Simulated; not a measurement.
## Run report: SrFeO$_{3}$, single-point calculation

System: SrFeO$_{3}$ (10 atoms in the cell).
Method: DFT PBE+U, scalar-relativistic, plane waves, PAW, Ueff = 4 eV on Fe d, spin-polarised.

The structure derives from a Materials Project entry. Figures and captions count atoms from 1; the log counts them from 0 in places.

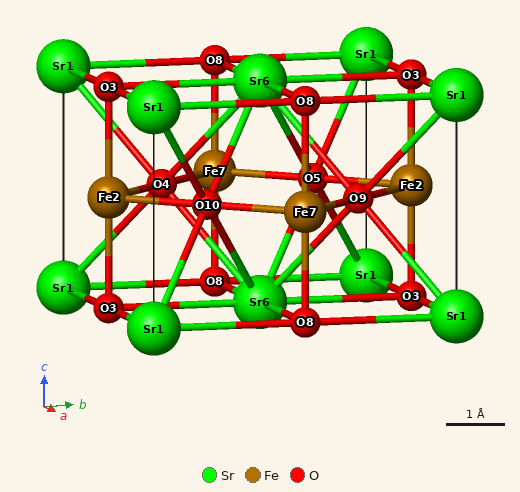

*The structure as given in the input (ball-and-stick view of the cell of the calculation, seen slightly off an axis; atoms are numbered from 1 in the order of the input).*

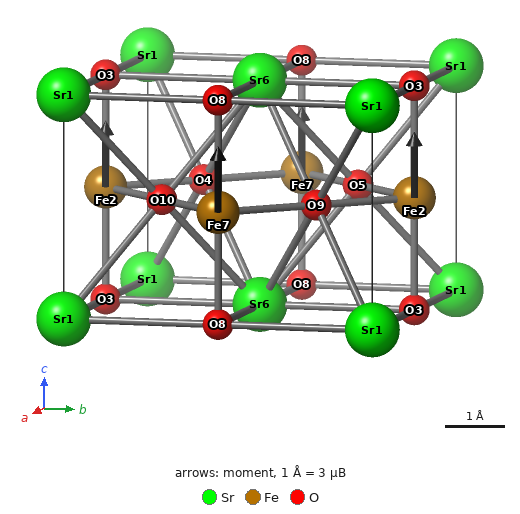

*Magnetic moments of the sites as black arrows (ball-and-stick view of the cell of the calculation, seen slightly off an axis; atoms are numbered from 1 in the order of the input); small moments hardly show. The run is collinear, so the axis drawn is arbitrary.*

Site moments: Fe2, Fe7 (3.46 μB); O3, O8 (0.07 μB); O4, O5, O9, O10 (0.06 μB). They are counted near the atoms and needn't add up to the moment of the cell.

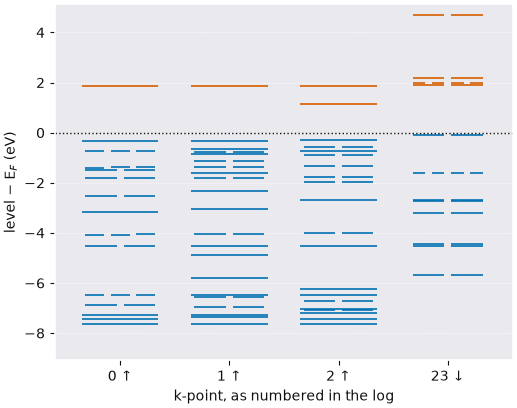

*Kohn–Sham levels near the Fermi level (dotted) at the few k-points that the log prints; levels within 0.02 eV of each other stand side by side.*

The system is metallic on the full mesh.

The input and output of the run follow.

### Input file
```yaml
crystal:
  lattice:
    - [0.0, 3.8960990392, 3.8960990392]
    - [0.0, -3.8960990392, 3.8960990392]
    - [3.8960990392, 0.0, 0.0]
  atoms:
    - { symbol: Sr, position: [0.0, 0.0, 0.0] }
    - { symbol: Fe, position: [0.5, 0.0, 0.5], spin: 4.0 }
    - { symbol: O, position: [0.5, 0.0, 0.0] }
    - { symbol: O, position: [0.25, 0.25, 0.5] }
    - { symbol: O, position: [0.25, -0.25, 0.5] }
    - { symbol: Sr, position: [0.5, 0.5, 0.0] }
    - { symbol: Fe, position: [1.0, 0.5, 0.5], spin: 4.0 }
    - { symbol: O, position: [1.0, 0.5, 0.0] }
    - { symbol: O, position: [0.75, 0.75, 0.5] }
    - { symbol: O, position: [0.75, 0.25, 0.5] }
basis:
  ecutwfc: 420
  ecutrho_ratio: 4
kpoints:
  mp_grid: { grid: [4, 4, 6] }
hamiltonian:
  xc: pbe
  hubbard: { sites: [{ species: Fe, l: d, u_eff: 4.0 }] }
scf:
  occupations: { method: gaussian, width: 0.05 }
  lower_state_search: "off"
output:
  forces: true
  stress: true
  eigenvalues: true
  populations: true
  hubbard: { sites: [{ species: Fe, l: d }] }
magnetization:
  spin_polarized: true
checkpoint:
  read: start.run
  write: ck
  compress: false
  write_wavefunctions: false
  write_every: 100000
```

Launched with:
```bash
dft run input.yaml --threads 8 --pin off --max-ram 22528MiB --backend cpu --events-out ev --progress --plain --runs-dir out
```

### What the program printed
```
Sr: projections on atomic orbitals take those of the free atom [Ar 3d10] 4s2 4p6 5s2, of charge +0.00 (hamiltonian.pseudopotentials.projection_atoms); the dataset's partial waves leave at most 2.8e-6 of an orbital's norm unspanned inside its sphere
Fe: projections on atomic orbitals take those of the free atom [Ne] 3s2 3p6 3d6 4s2, of charge +0.00 (hamiltonian.pseudopotentials.projection_atoms); the dataset's partial waves leave at most 1.1e-6 of an orbital's norm unspanned inside its sphere
O: projections on atomic orbitals take those of the free atom [He] 2s2 2p4, of charge +0.00 (hamiltonian.pseudopotentials.projection_atoms); the dataset's partial waves leave at most 1.9e-8 of an orbital's norm unspanned inside its sphere
Engine: dft, x86_64-unknown-linux-gnu
Pseudopotentials: kind: paw
Pseudopotential: Sr, paw, valence charge 10, recommended cutoff 420 eV (normal), Sr.paw
Pseudopotential: Fe, paw, valence charge 16, recommended cutoff 420 eV (normal), Fe.paw
Pseudopotential: O, paw, valence charge 6, recommended cutoff 420 eV (normal), O.paw
Functional definition: PBE
  parameter kappa = 0.804
  parameter beta = 0.06672455060314922
  exchange = pbe_x(kappa = kappa, mu = beta*pi^2/3)
  correlation = pbe_c(beta = beta)
Crystal: 10 atoms, lattice volume = 118.282 Å³
Basis set: ecut = 420 eV, 2321 PW (Γ), exchange–correlation on 80×80×54 points (8 copies of the dense FFT grid, shifted against one another)
Bands: 58, of which v1, the nominal top of the filled ones, is band 44 counted from 1 (43 counted from 0)
Symmetry: 32 space group operations
Space group: Pm-3m (ITA 221), of the structure as read, at distance tolerance 4.9e-5 Å
Magnetic group: BNS 221.92 (UNI 1594), of the structure as read, at distance tolerance 4.9e-5 Å
k-points: 24 of 96
Non-local potential: Sr, projectors of the file, l = 0: 3, l = 1: 2, l = 2: 2
Non-local potential: Fe, projectors of the file, l = 0: 3, l = 1: 2, l = 2: 3, l = 3: 1
Non-local potential: O, projectors of the file, l = 0: 2, l = 1: 2, l = 2: 1
PAW form: soft (Blöchl's): semilocal exchange-correlation on the pseudo side does not see the compensation charge
PAW one-centre angular grid: Sr, 110 points (default); XC on 64 Gauss nodes
PAW one-centre angular grid: Fe, 590 points (default); XC on 64 Gauss nodes
PAW one-centre angular grid: O, 110 points (default); XC on 64 Gauss nodes
Initial density: read from a saved state, or passed on in memory by an earlier SCF of this step, an earlier step, the calling program or the single point that the run made first
Stability of the state it starts from, as read at its close in the collinear treatment: not read negative (Ritz values of 1 − χ₀K, real part plus size of imaginary part, from 0.61 to 0.81, by its mixing steps under the symmetry group of the SCF that read it); its run was given moments
Starting moments: Σ|m| = 8 μB on 2 of 10 sites; this step starts from the density that it was given
Initial wavefunctions: pseudopotential atomic-orbital guess
Functional: x = pbe(κ = 0.804, μ = 0.2195149727645171), c = pbe(β = 0.06672455060314922)
iter 1 solved again at ethr=2.35e-5 eV; its pass at ethr=3.10e-3 eV (dr2=2.07e-2 eV) is discarded
SCF iter   1: F=—  HF=-19454.052981 eV  |F-HF|=—  |Δ(HF+E_count)|=         —  Δρ=4.34e-3 (↑4.34e-3 ↓6.83e-4)  dr2=1.94e-2  dr2_m=5.41e-3  M=8.057 μB ∫|m|=8.469 μB  β_m=0.30  ethr=2.35e-5  ⟨swp⟩=2.7  Hψ=17090  notcnv=0
preconditioner: auto → Kerker (q_TF=auto, 2.597 Å⁻¹)  [metal: Δε(μ)=0.032 eV  Ē_g=13.195 eV  σ=0.050 eV  W_gap=0.33  n_scr=38 (ndim 8)  ℏωp=28.2 eV  f_vac=0.001  D(μ)=1.98/eV (n_scr^D=10)]
spin=Collinear: Kerker preconditioning applied to the charge; magnetization (m = ρ↑ − ρ↓) channel mixes plain (no charge-response kernel on spin).
SCF iter   2: F=—  HF=-19454.051816 eV  |F-HF|=—  |Δ(HF+E_count)|=   1.17e-3  Δρ=2.67e-3 (↑2.67e-3 ↓1.24e-3)  dr2=3.64e-3  dr2_m=3.19e-3  M=8.039 μB ∫|m|=8.461 μB  β_m=0.47  ethr=2.20e-5  ⟨swp⟩=1.6  Hψ=3052  notcnv=0
SCF iter   3: F=—  HF=-19454.052597 eV  |F-HF|=—  |Δ(HF+E_count)|=   7.81e-4  Δρ=1.33e-3 (↑1.33e-3 ↓8.07e-4)  dr2=1.89e-3  dr2_m=8.06e-4  M=8.040 μB ∫|m|=8.458 μB  β_m=0.53  ethr=4.14e-6  ⟨swp⟩=2.2  Hψ=4070  notcnv=0
SCF iter   4: F=—  HF=-19454.052681 eV  |F-HF|=—  |Δ(HF+E_count)|=   8.36e-5  Δρ=5.49e-4 (↑4.26e-4 ↓5.49e-4)  dr2=8.10e-4  dr2_m=5.93e-5  M=8.033 μB ∫|m|=8.458 μB  β_m=0.45  ethr=2.15e-6  ⟨swp⟩=2.0  Hψ=4738  notcnv=0
SCF iter   5: F=—  HF=-19454.052569 eV  |F-HF|=—  |Δ(HF+E_count)|=   1.12e-4  Δρ=1.57e-4 (↑1.42e-4 ↓1.57e-4)  dr2=3.93e-5  dr2_m=1.21e-5  M=8.035 μB ∫|m|=8.457 μB  β_m=0.73  ethr=9.21e-7  ⟨swp⟩=2.1  Hψ=3638  notcnv=0
SCF iter   6: F=—  HF=-19454.052571 eV  |F-HF|=—  |Δ(HF+E_count)|=   1.94e-6  Δρ=4.12e-5 (↑3.80e-5 ↓4.12e-5)  dr2=5.60e-6  dr2_m=4.30e-7  M=8.035 μB ∫|m|=8.458 μB  β_m=0.74  ethr=4.46e-8  ⟨swp⟩=2.0  Hψ=4147  notcnv=0
SCF iter   7: F=—  HF=-19454.052571 eV  |F-HF|=—  |Δ(HF+E_count)|=   4.34e-8  Δρ=1.32e-5 (↑1.22e-5 ↓1.32e-5)  dr2=6.87e-7  dr2_m=6.97e-8  M=8.035 μB ∫|m|=8.457 μB  β_m=0.87  ethr=6.36e-9  ⟨swp⟩=2.4  Hψ=4586  notcnv=0
SCF iter   8: F=—  HF=-19454.052571 eV  |F-HF|=—  |Δ(HF+E_count)|=   1.82e-7  Δρ=5.49e-6 (↑4.57e-6 ↓5.49e-6)  dr2=1.03e-7  dr2_m=4.41e-9  M=8.035 μB ∫|m|=8.457 μB  β_m=0.94  ethr=7.81e-10  ⟨swp⟩=2.2  Hψ=4154  notcnv=0
SCF iter   9: F=-19454.052571 eV  HF=-19454.052571 eV  |F-HF|=9.80e-9  |Δ(HF+E_count)|=   1.35e-8  Δρ=3.08e-6 (↑1.13e-6 ↓3.08e-6)  dr2=1.64e-8  dr2_m=2.03e-9  M=8.035 μB ∫|m|=8.457 μB  ethr=1.14e-10  ⟨swp⟩=4.5  Hψ=8449  notcnv=0
the search or the solves at the SCF's close seem to have found levels that the self-consistency loop had missed (the run counts 7). By its estimate they hold under 1e-12 electrons; where the run keeps them, the occupations were computed again with them
SCF 1 converged in 9 iterations: F = -19454.052571 eV  dr2 = 1.64e-8
  greatest PAW one-centre occupation: 1.001 electrons in one spin orbital (limit 2), on the Fe atom at site 6 (counted from 0), in its partial waves of l = 1
SCF converged after 9 iterations
Magnetization: 8.0350 μB (48.0175 up, 39.9825 down)
Absolute magnetization: 8.4859 μB (∫|ρ↑−ρ↓|, with the PAW one-centre terms)
Spin contamination: 0.3686 ħ² per cell (⟨S²⟩ above its minimum at these occupations)
Per-site moments (μB) at R_I (Å): [(0.007272777027232155, 1.1364201959519937), (3.4573246927550785, 0.8035704268350001), (0.07258602018189533, 0.8035704268350001), (0.05562600017666667, 0.8035704268350001), (0.055626000176666676, 0.8035704268350001), (0.007272777027232688, 1.136420195951994), (3.4573246927550785, 0.8035704268350001), (0.07258602018189533, 0.8035704268350001), (0.05562600017666667, 0.8035704268350001), (0.055626000176666676, 0.8035704268350001)]
Free energy (F): -19454.052571 eV
Harris-Foulkes:  -19454.052571 eV  (|F-HF|=9.80e-9)
Internal energy: -19454.050249 eV  (E = F + TS)
E sigma→0 (E₀):  -19454.051410 eV
Entropy (-TS):   -0.002322 eV (-0.232 meV/atom)
Fermi energy:    9.937885 eV
--- Per-component energies (eV) ---
  E_band       = -800.625544
  E_kinetic    = 2215.608897
  E_local      = -8855.360575  (includes V_loc(G=0)·N_el)
  E_nonlocal   = 1129.580294
  E_hartree    = 3394.964414
  E_xc         = -1023.523533
  E_vxc        = -1190.452167  (∫ρ·V_xc dr)
  E_hubbard    = 4.272642  (on-site DFT+U / exact-exchange correction)
  E_vhub       = -14.958245  (the Hubbard potential's part of the band-sum identity)
  E_paw        = -9061.149930  (= ΣΔE_a)
  E_vpaw       = -874.988715  (= ΣTr[D̂ρ^β])
  E_aug_tail   = 0.017544  (compensation charges beyond the density's cutoff)
  E_ewald      = -7258.460002
  E_smearing   = -0.002322  (= −TS)
  E_closure    = 0.000000  (closes the sum)
  Σ components = -19454.052571   (vs F -19454.052571, Δ=0.00e0)
--- Forces (eV/Å), atoms counted from 1 ---
  atom   1  Sr     0.00000000    -0.00000000    -0.00000000
  atom   2  Fe     0.00000000     0.00000000    -0.00000000
  atom   3  O      0.00000000    -0.00000000     0.00000000
  atom   4  O      0.00000000     0.00000000     0.00000000
  atom   5  O      0.00000000     0.00000000     0.00000000
  atom   6  Sr     0.00000000    -0.00000000    -0.00000000
  atom   7  Fe     0.00000000    -0.00000000     0.00000000
  atom   8  O      0.00000000     0.00000000    -0.00000000
  atom   9  O      0.00000000     0.00000000     0.00000000
  atom  10  O      0.00000000     0.00000000     0.00000000
  max |Σ_I F_I| component: 3.55e-29 eV/Å
--- Stress (GPa, compression-positive) ---
        0.163799      -0.000000       0.000000
       -0.000000      -0.421278       0.000000
        0.000000       0.000000      -0.421278
  P = ⅓ Tr σ = -0.2263 GPa (-2.263 kbar)
--- Band table (eV; the first three rows and the last of 48) ---
  k-point 0 ↑: bands = ["-81.3227", "-81.3226", "-47.2747", "-47.2747", "-47.2737", "-47.2737", "-47.2566", "-47.2563", "-22.7003", "-22.6574", "-8.1663", "-7.3502", "-7.2528", "-7.2528", "-6.9217", "-6.9099", "-4.7020", "-4.7000", "-4.7000", "-4.5826", "-4.4124", "-4.4124", "2.2821", "2.5158", "2.6794", "3.0489", "3.0489", "3.4397", "3.4560", "3.4560", "5.4168", "5.4320", "5.8626", "5.8626", "5.8733", "6.7841", "7.4136", "7.4183", "8.1364", "8.1364", "8.4664", "8.4664", "8.5466", "8.5590", "8.5590", "9.2149", "9.2149", "9.2149", "9.5920", "11.7942", "15.4286", "15.4335", "15.9262", "17.9117", "17.9371", "17.9371", "17.9395", "18.1765"]
  k-point 1 ↑: bands = ["-81.3226", "-81.3226", "-47.2747", "-47.2747", "-47.2737", "-47.2737", "-47.2569", "-47.2566", "-22.6942", "-22.6521", "-8.1556", "-7.2387", "-7.1757", "-7.1757", "-6.9596", "-6.9118", "-4.6877", "-4.6870", "-4.6870", "-4.5616", "-4.5417", "-4.5417", "2.2841", "2.5974", "2.6513", "2.9878", "2.9878", "3.3720", "3.3720", "3.4435", "4.1232", "5.0455", "5.4318", "5.9052", "5.9052", "6.8727", "7.5907", "8.1148", "8.1148", "8.3352", "8.5538", "8.5538", "8.7871", "8.7871", "9.1023", "9.1634", "9.1634", "9.3031", "9.6119", "11.7970", "15.8663", "15.8852", "16.5697", "17.6437", "17.9886", "18.2932", "18.2932", "18.4581"]
  k-point 2 ↑: bands = ["-81.3226", "-81.3226", "-47.2746", "-47.2746", "-47.2736", "-47.2736", "-47.2574", "-47.2572", "-22.6819", "-22.6412", "-8.1850", "-6.9976", "-6.9967", "-6.9967", "-6.9543", "-6.8919", "-4.8874", "-4.8227", "-4.8227", "-4.6606", "-4.6606", "-4.3224", "2.2880", "2.4893", "2.7441", "2.8765", "2.8765", "2.9181", "3.2209", "3.2209", "3.4511", "3.7017", "5.4315", "5.9465", "5.9465", "7.2326", "7.9601", "7.9666", "8.1493", "8.1493", "8.6174", "8.6174", "9.0304", "9.0304", "9.1875", "9.3773", "9.3773", "9.6520", "11.0785", "11.8024", "16.7949", "16.8599", "17.1143", "17.3306", "17.3306", "18.0932", "18.1793", "19.0423"]
  k-point 23 ↓: bands = ["-76.8683", "-76.8683", "-42.9338", "-42.9338", "-42.9317", "-42.9317", "-42.9096", "-42.9096", "-22.6469", "-22.6469", "-7.1539", "-7.1539", "-7.1096", "-7.1096", "-7.0955", "-7.0955", "-4.5742", "-4.5742", "-4.3923", "-4.3923", "-4.3812", "-4.3812", "4.2536", "4.2536", "5.4279", "5.4279", "5.5074", "5.5074", "6.7465", "6.7465", "7.2047", "7.2047", "7.2382", "7.2382", "8.3270", "8.3270", "8.3376", "8.3376", "9.8507", "9.8507", "11.8469", "11.8469", "11.9293", "11.9293", "11.9371", "11.9371", "12.1092", "12.1092", "14.6402", "14.6402", "17.9134", "17.9134", "18.2813", "18.2813", "19.5381", "19.5381", "19.5496", "19.5496"]
Occupation matrices written to [file]
--- Löwdin populations: 10 sites ---
  site symbol       q [e]    m [muB]
     0     Sr      8.2996     0.0129
     1     Fe     14.4913     3.5899
     2      O      6.9500     0.1393
     3      O      6.9446     0.1189
     4      O      6.9446     0.1189
     5     Sr      8.2996     0.0129
     6     Fe     14.4913     3.5899
     7      O      6.9500     0.1393
     8      O      6.9446     0.1189
     9      O      6.9446     0.1189
  spilling = 0.008407 (of n_electrons = 88.000000)
--- Occupation matrices: 2 shells (run DFT+U table (all-electron-ortho-atomic); ε = 1.77e-3) ---
  Fe1 d_3D: site group Oh (m-3m); on the run's cell D4h (4/mmm)
  Fe1 d_3D up     Tr n = 4.7564  λ = 0.879 0.886 0.997 0.997 0.997  [z2 0.75 (Eg 1.00) Eg(1.00)/B1g(1.00) | x2-y2 0.75 (Eg 1.00) Eg(1.00)/A1g(1.00) | 3× xz 0.33 (T2g 1.00) T2g(1.00)/Eg(0.67)]
  Fe1 d_3D dn     Tr n = 1.1195  λ = 0.175 0.178 0.178 0.294 0.294  [yz 1.00 (T2g 1.00) T2g(1.00)/B2g(1.00) | 2× xz 0.50 (T2g 1.00) T2g(1.00)/Eg(1.00) | 2× z2 0.50 (Eg 1.00) Eg(1.00)/A1g(0.50)]
  Fe6 d_3D: site group Oh (m-3m); on the run's cell D4h (4/mmm)
  Fe6 d_3D up     Tr n = 4.7564  λ = 0.879 0.886 0.997 0.997 0.997  [z2 0.75 (Eg 1.00) Eg(1.00)/B1g(1.00) | x2-y2 0.75 (Eg 1.00) Eg(1.00)/A1g(1.00) | 3× xz 0.33 (T2g 1.00) T2g(1.00)/Eg(0.67)]
  Fe6 d_3D dn     Tr n = 1.1195  λ = 0.175 0.178 0.178 0.294 0.294  [yz 1.00 (T2g 1.00) T2g(1.00)/B2g(1.00) | 2× xz 0.50 (T2g 1.00) T2g(1.00)/Eg(1.00) | 2× z2 0.50 (Eg 1.00) Eg(1.00)/A1g(0.50)]
  Tr n, λ and their labels are of the run-group-symmetrised matrices; stabiliser: 32 of 64 elements of G0×{1,Θ} (closed), max defect 2.1e-15 at τ = 3.7e-4
```

### File populations.tsv
```
# site	symbol	l	j	q_up	q_dn
# orbitals = lowdin
# n_electrons = 88.000000
# spilling = 0.008407
# projection_atom_Sr: [Ar 3d10] 4s2 4p6 5s2
# projection_atom_Fe: [Ne] 3s2 3p6 3d6 4s2
# projection_atom_O: [He] 2s2 2p4
0	Sr	0_4S	-	0.985220	0.984939
0	Sr	0_5S	-	0.179100	0.167626
0	Sr	1_4P	-	2.991945	2.990801
1	Fe	0_3S	-	0.992156	0.992669
1	Fe	0_4S	-	0.258213	0.234596
1	Fe	1_3P	-	2.997455	2.997710
1	Fe	2_3D	-	4.792817	1.225719
2	O	0_2S	-	0.940529	0.913729
2	O	1_2P	-	2.604152	2.491612
3	O	0_2S	-	0.939601	0.913971
3	O	1_2P	-	2.592108	2.498874
4	O	0_2S	-	0.939601	0.913971
4	O	1_2P	-	2.592108	2.498874
5	Sr	0_4S	-	0.985220	0.984939
5	Sr	0_5S	-	0.179100	0.167626
5	Sr	1_4P	-	2.991945	2.990801
6	Fe	0_3S	-	0.992156	0.992669
6	Fe	0_4S	-	0.258213	0.234596
6	Fe	1_3P	-	2.997455	2.997710
6	Fe	2_3D	-	4.792817	1.225719
7	O	0_2S	-	0.940529	0.913729
7	O	1_2P	-	2.604152	2.491612
8	O	0_2S	-	0.939601	0.913971
8	O	1_2P	-	2.592108	2.498874
9	O	0_2S	-	0.939601	0.913971
9	O	1_2P	-	2.592108	2.498874
```

### Key numbers

| quantity | value |
| --- | --- |
| outcome | converged |
| space group (tolerance 0.01 Å) | Pm-3m (221) |
| electrons treated | 88 |
| free energy | −19454.0526 eV |
| Fermi energy | 9.938 eV |
| gap on the k-point mesh | none (metallic) |
| net moment of the cell | 8.03 μB |
| integrated absolute moment | 8.49 μB |
| pressure | −0.23 GPa |
| largest force (length of the vector) | under 0.001 eV/Å |
| hardware | 8 threads of Intel Xeon @ 2.70GHz, 189 GiB of memory available, shared host |
| wall time | 6.3 s (CPU time 36 s) |
| peak memory | 0.86 GiB |
